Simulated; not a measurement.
# Structure of RbLaS₂

RbLaS₂ (space group R3̄m, No. 166); a = 4.329 Å and c = 23.036 Å. Cell and atoms were relaxed with PBE.

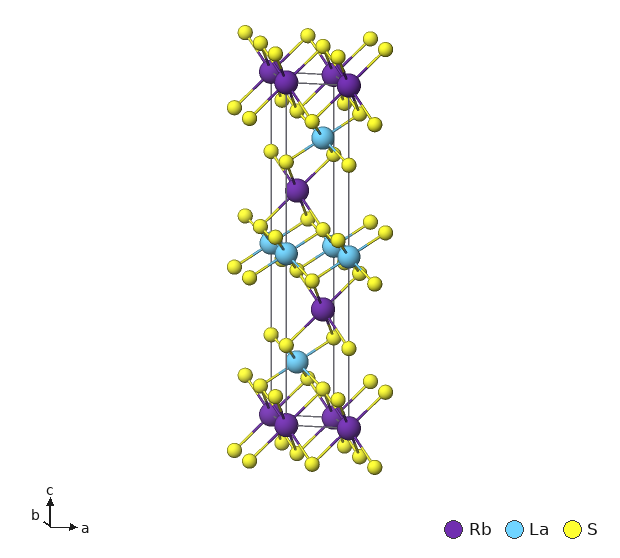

The frame is the conventional cell. Atoms beyond the cell are drawn where they complete the neighbours of those inside.

Around each Rb lie six S, 3.41 Å away. Around each La lie six S, at the corners of an octahedron, 2.92 Å away. The LaS₆ octahedra share edges with one another. Each S is bound to three La and three Rb. Taken together, the bonds run through the whole crystal in three dimensions.

The conventional cell holds 3 formula units in 373.8 Å³, which makes a density of 3.84 g/cm³. The structure is taken as given: this run doesn't tell whether it is the form that the compound takes at room conditions.

Measured cost: 8.1 s on 1 thread of AMD EPYC 9R45 (Zen 5), shared host (cell relaxation, PBE, RbLaS2, 4 atoms, k-mesh 7×7×7, cutoff 420 eV).
